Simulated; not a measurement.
**C₂H₆MgS₂: reading failed and doubtful runs**

Aim: try 3 inputs for C₂H₆MgS₂ as typed, read how each ends, and find what has to change.

Method: the settings change from run to run; program: unnamed code, Gaussian basis.

**1. The geometry**

The geometry comes from an earlier relaxation with PBE0-D4 in a triple-zeta def2 set; it is a stationary point, not always the lowest conformer.

SMILES `C[S][Mg][S]C`, 11 atoms, charge 0, spin multiplicity 1.

Atoms are counted from 1 here; the program's logs count them from 0.

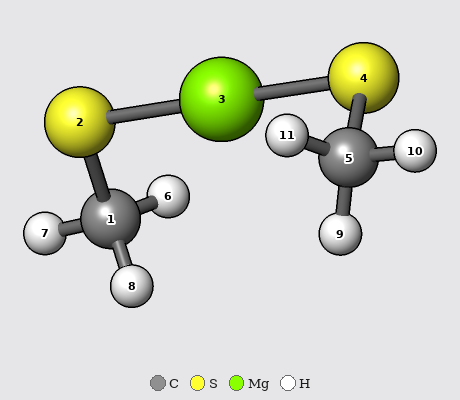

The structure; carbon grey, sulfur yellow, magnesium green, hydrogen white; atoms are numbered from 1 in the order of the file.

**2. Attempt 1**

Contents of in.yaml:

```yaml
crystal:
  periodic: [false, false, false]
  atoms:
    - {symbol: C, position_ang: [-0.502397, -1.381865, 2.631038]}
    - {symbol: S, position_ang: [-0.239745, -2.253635, 1.132990]}
    - {symbol: Mg, position_ang: [0.562615, -0.642715, -0.214975]}
    - {symbol: S, position_ang: [1.755727, 0.933606, -1.596327]}
    - {symbol: C, position_ang: [0.444754, 1.620849, -2.610753]}
    - {symbol: H, position_ang: [0.429064, -1.169693, 3.090098]}
    - {symbol: H, position_ang: [-1.219838, -2.106741, 3.307851]}
    - {symbol: H, position_ang: [-1.399810, -0.433354, 2.430374]}
    - {symbol: Xx, position_ang: [-0.301560, 2.205652, -1.950309]}
    - {symbol: H, position_ang: [0.640998, 2.493939, -3.238469]}
    - {symbol: H, position_ang: [-0.198096, 0.978549, -3.234398]}
basis:
  gaussian: {orbitals: cc-pVTZ}
hamiltonian: {xc: {name: r2SCAN0}}
```

The run is started by

```sh
> dft run in.yaml --threads 4 --pin off --events-out ev --progress --plain --max-ram 10444MiB
```

Log:

```text
Error: YAML parse error: error: line 12 column 16: `Xx` is not an element symbol (H … Og, case-exact)
  --> <input>:12:16
   |
10 |     - {symbol: H, position_ang: [-1.219838, -2.106741, 3.307851]}
11 |     - {symbol: H, position_ang: [-1.399810, -0.433354, 2.430374]}
12 |     - {symbol: Xx, position_ang: [-0.301560, 2.205652, -1.950309]}
   |                ^ `Xx` is not an element symbol (H … Og, case-exact)
13 |     - {symbol: H, position_ang: [0.640998, 2.493939, -3.238469]}
14 |     - {symbol: H, position_ang: [-0.198096, 0.978549, -3.234398]}
   |
```

Wall time 0.05 s (4 threads of Intel Xeon 6975P-C, shared host).

**Diagnosis.** The program refused the input. An element symbol is wrong. Its coordinates are also moved off the relaxed structure (shortest distance 1.06 Å, against 1.09 Å), and have to be restored too. Fix: correct the symbol.

**3. Attempt 2**

Contents of in.yaml:

```yaml
crystal:
  periodic: [false, false, false]
  atoms:
    - {symbol: C, position_ang: [-0.720808, -1.440294, 2.650810]}
    - {symbol: S, position_ang: [-0.198592, -2.218568, 0.814773]}
    - {symbol: Mg, position_ang: [0.810419, -0.653138, -0.234701]}
    - {symbol: S, position_ang: [1.818053, 0.896333, -1.605858]}
    - {symbol: C, position_ang: [0.086358, 1.669420, -2.376370]}
    - {symbol: H, position_ang: [0.353161, -1.127249, 3.158476]}
    - {symbol: H, position_ang: [-1.130827, -2.226040, 3.021506]}
    - {symbol: H, position_ang: [-1.468191, -0.568320, 2.393687]}
    - {symbol: H, position_ang: [-0.315617, 2.283819, -2.002759]}
    - {symbol: H, position_ang: [0.885649, 2.423868, -2.983194]}
    - {symbol: H, position_ang: [-0.164695, 0.957797, -3.227811]}
basis:
  gaussian: {orbitals: def2-TZVPD}
hamiltonian: {xc: {name: B97}}
relax: {f_tol: 0.0001, max_steps: 1}
output: {forces: true}
```

The command is unchanged.

Log:

```text
Functional definition: B97
  name "B97"
  cite "Becke, J. Chem. Phys. 107, 8554 (1997) doi:10.1063/1.475007"
  parameter cx = 0.1943
  parameter cx0 = 0.8094
  parameter cx1 = 0.5073
  parameter cx2 = 0.7481
  parameter css0 = 0.1737
  parameter css1 = 2.3487
  parameter css2 = -2.4868
  parameter cos0 = 0.9454
  parameter cos1 = 0.7471
  parameter cos2 = -4.5961
  exchange = spin_sum(e_x_unif_s*poly(b97_u_x, cx0, cx1, cx2)) + cx*exact_x
  correlation = spin_sum(e_c_pw_same_spin*poly(b97_u_same, css0, css1, css2))
      + integral(e_c_pw_opposite_spin*poly(b97_u_opposite, cos0, cos1, cos2))
1554 factors; their error is unknown
mean field evaluation 1: about -29270.8843 eV, gradient 6.6e1 eV
mean field evaluation 2: about -29258.3760 eV, gradient 8.8e1 eV
mean field evaluation 4: about -29281.6876 eV, gradient 5.3e0 eV
mean field evaluation 8: about -29281.7604 eV, gradient 3.3e-1 eV
mean field evaluation 16: about -29281.8128 eV, gradient 3.9e-3 eV
mean field -29281.81278822 eV, -1076.0867720414 hartree, gradient 1.4e-5 eV, S^2 0.000000; 0 other end points of the search recorded, 0 dependent functions left out
the calculation of the forces begins
reference -29281.81283548 eV, -1076.0867737782 hartree; 31, 31 occupied and 224, 224 virtual orbitals, 1554 factors
relax step   1: F+E_penalty+E_count = -29281.81278822 eV  Δ(F+E_penalty+E_count) = +0.000e0 eV  max|allowed force component| = 1.585e1 eV/Å  Δτ_max = 0.0000 Å  (33 SCF iters, accepted)
Error: geometry relaxation did not converge after 1 steps: max|allowed force component| = 1.59e1 eV/Å (threshold 1.0e-4). Raise `relax.max_steps` over both its present limit and 1, loosen `relax.f_tol`, or start from a geometry closer to equilibrium. Where this run's directory can be resumed (`checkpoint.write`), a resume goes on for up to `relax.max_steps` more
```

It took 5.5 s on 4 threads of Intel Xeon 6975P-C, shared host; peak memory 0.92 GiB.

**Diagnosis.** The run did not converge. The relaxation is allowed too few steps for its threshold. The start was also shaken off the relaxed geometry, so there is far to go. Fix: raise relax.max_steps.

**4. Attempt 3**

Contents of in.yaml:

```yaml
crystal:
  periodic: [false, false, false]
  atoms:
    - {symbol: C, position_ang: [-0.453541, -0.964409, 1.573971]}
    - {symbol: S, position_ang: [-0.187563, -1.369488, 0.609780]}
    - {symbol: Mg, position_ang: [0.421271, -0.418694, -0.180508]}
    - {symbol: S, position_ang: [1.247940, 0.533431, -0.914886]}
    - {symbol: C, position_ang: [0.234726, 1.162205, -1.717451]}
    - {symbol: H, position_ang: [0.164622, -0.658137, 1.848368]}
    - {symbol: H, position_ang: [-0.661250, -1.294354, 2.285735]}
    - {symbol: H, position_ang: [-0.780549, -0.301148, 1.456899]}
    - {symbol: H, position_ang: [-0.246348, 1.273640, -1.116453]}
    - {symbol: H, position_ang: [0.551628, 1.712663, -2.175545]}
    - {symbol: H, position_ang: [-0.105882, 0.639575, -1.867490]}
basis:
  gaussian: {orbitals: def2-TZVPD}
hamiltonian: {xc: {name: BHLYP}, dispersion: d4}
scf: {lower_state_search: full}
```

Launched as before.

Log:

```text
Functional definition: BHLYP
  name "BHLYP"
  cite "Becke, J. Chem. Phys. 98, 1372 (1993) doi:10.1063/1.464304"
  cite "Becke, Phys. Rev. A 38, 3098 (1988) doi:10.1103/PhysRevA.38.3098"
  cite "Lee, Yang & Parr, Phys. Rev. B 37, 785 (1988) doi:10.1103/PhysRevB.37.785"
  parameter a = 0.5
  exchange = (1 - a)*b88_x + a*exact_x
  correlation = lyp_c
1780 factors; their error is unknown
mean field evaluation 1: about -29180.7700 eV, gradient 1.2e2 eV
mean field evaluation 2: about -29183.8370 eV, gradient 1.0e2 eV
mean field evaluation 4: about -29203.3432 eV, gradient 4.2e0 eV
mean field evaluation 8: about -29203.3723 eV, gradient 8.0e-2 eV
mean field evaluation 16: about -29203.5901 eV, gradient 2.9e-4 eV
mean field -29203.59010016 eV, -1073.2121412764 hartree, gradient 1.7e-5 eV, S^2 0.000000; 0 other end points of the search recorded, 0 dependent functions left out
reference -29203.59030716 eV, -1073.2121488836 hartree; 31, 31 occupied and 224, 224 virtual orbitals, 1780 factors
Total energy: -29204.00494741 eV, -1073.2273866317 hartree
```

Run time: 3 s. Hardware: 4 threads of Intel Xeon 6975P-C, shared host; peak memory 0.67 GiB.

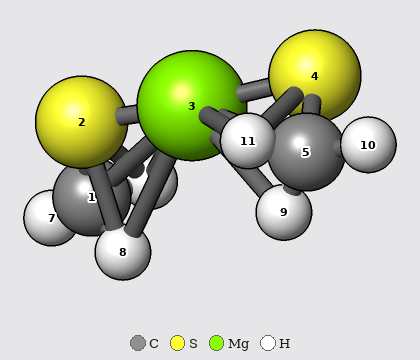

The geometry of this input.

**Diagnosis.** The run converged, but a converged run isn't a right one. The geometry is squeezed well below its size. The shortest distance is 0.64 Å (C5–H11), against 1.09 Å in the relaxed molecule. Its coordinates are also moved off the relaxed structure (shortest distance 0.64 Å, against 1.09 Å), and have to be restored too. Its energy is no property of the relaxed molecule. To mend it, use the relaxed coordinates.

**5. Summary**

| attempt | level | ended | cause | time |
| --- | --- | --- | --- | --- |
| 1 | r2SCAN0/cc-pVTZ | refused | an element symbol is wrong | 0.05 s |
| 2 | B97/def2-TZVPD | not converged | the relaxation is allowed too few steps for its threshold | 5.5 s |
| 3 | BHLYP/def2-TZVPD | converged | the geometry is squeezed well below its size | 3 s |

1 refused, 1 not converged, 1 converged. A refusal costs next to no computing time. The dangerous case is the input that converges on a wrong geometry, charge, spin, basis or grid: often only a look at the input shows it.
